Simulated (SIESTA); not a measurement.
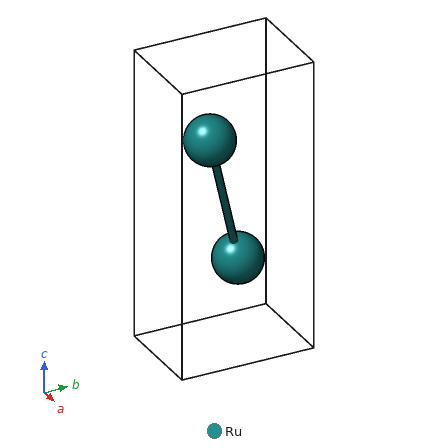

System: Ru, space group P6_3/mmc (No. 194). The picture shows the conventional cell.

Input of the run:
```
from ase import Atoms
from ase.calculators.siesta import Siesta
from ase.units import Ry, GPa
from ase.eos import EquationOfState

atoms = Atoms(
    ['Ru', 'Ru'],
    cell=[
        [2.7058, 0.0, 0.0],
        [-1.3529, 2.3432915376, 0.0],
        [0.0, 0.0, 4.2819],
    ],
    scaled_positions=[
        [0.6666666667, 0.3333333333, 0.75],
        [0.3333333333, 0.6666666667, 0.25],
    ],
    pbc=True,
)

fdf = {
    'SCFMustConverge': False,
    'OccupationFunction': 'FD',
    'ElectronicTemperature': '0.05 eV',
    'MaxSCFIterations': '120',
    'SCF.Mixer.Method': 'Pulay',
    'SCF.Mixer.Weight': '0.25',
    'SCF.Mixer.History': '8',
    'SCF.DM.Tolerance': '5.0e-05',
    'SCF.H.Tolerance': '1.0e-03 eV',
    'WriteForces': 'true',
    'Charge.Mulliken': 'end',
}
calc = Siesta(
    label="Ru",
    command="siesta < PREFIX.fdf > PREFIX.out",
    pseudo_path="pseudos",
    pseudo_qualifier="",
    xc=('GGA', 'PBE'),
    basis_set="TZ",
    mesh_cutoff=800 * Ry,
    energy_shift=0.002 * Ry,
    kpts=[11, 11, 6],
    spin="non-polarized",
    fdf_arguments=fdf,
)
atoms.calc = calc

cell0 = atoms.cell.copy()
volumes, energies = [], []
for x in [0.94, 0.96, 0.98, 1.0, 1.02, 1.04, 1.06]:
    atoms.set_cell(cell0 * x ** (1 / 3), scale_atoms=True)
    volumes.append(atoms.get_volume() / len(atoms))
    energies.append(atoms.get_potential_energy(force_consistent=True) / len(atoms))
    print(f"V = {volumes[-1]:.5f} A^3/atom   F = {energies[-1]:.6f} eV/atom", flush=True)
v0, e0, b0 = EquationOfState(volumes, energies, eos="birchmurnaghan").fit()
print(f"v0 = {v0:.4f} A^3/atom, e0 = {e0:.5f} eV/atom, B0 = {b0 / GPa:.1f} GPa")
```

Launched with:
```bash
python run.py
```

Method: DFT in numerical atomic orbitals with pseudopotentials, no spin polarisation; energies at scaled volumes of the given cell, shape and fractions fixed, counted from the fit's minimum, third-order Birch-Murnaghan fit (SIESTA 5.4.2). Level: PBE.

| setting | value |
| --- | --- |
| k mesh | 11×11×6 |
| occupations | Fermi–Dirac |
| smearing width | 0.05 eV |
| potentials | PseudoDojo 0.4 standard NC |
| program settings | basis TZ, mesh cutoff 800 Ry |

What does the calculation give for the energy against volume? The volume takes the values 12.76, 13.03, 13.30, 13.57, 13.85, 14.12, 14.39 Å³/atom.

A third-order Birch–Murnaghan fit gives V0 = 13.78 Å³/atom, B0 = 323 GPa and B′ = 4.9. The energy is 87.53 meV/atom at volume 12.76 Å³/atom and 25.22 meV/atom at 14.39 Å³/atom; the lowest computed point is at volume 13.85 Å³/atom (0.41 meV/atom), in a single well.

| volume (Å³/atom) | energy (meV/atom) |
| --- | --- |
| 12.76 | 87.53 |
| 13.03 | 45.21 |
| 13.30 | 17.46 |
| 13.57 | 2.91 |
| 13.85 | 0.41 |
| 14.12 | 8.21 |
| 14.39 | 25.22 |

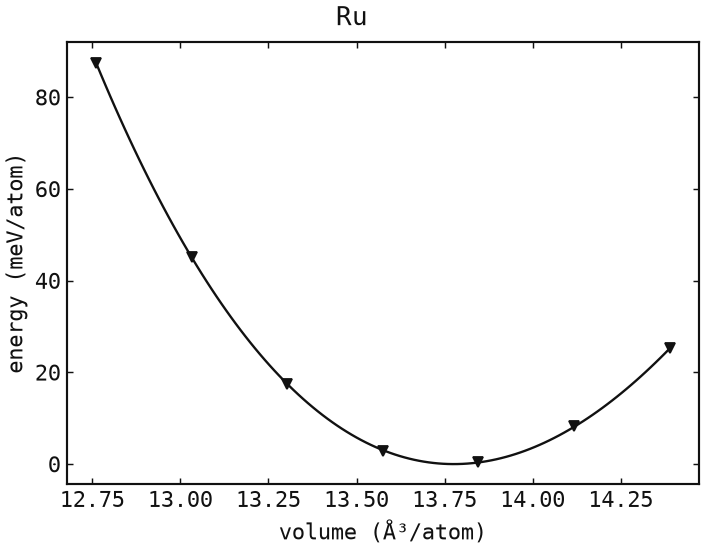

Limits of the calculation: basis without polarisation orbitals; shape and atomic fractions are frozen while scaling, which makes layered, chain and framework solids too stiff.

Time and hardware: the PBE equation of state behind this (2 atoms in its input) took 5.3 min of wall time on one thread of Arm Neoverse V2. The host was shared with other jobs.
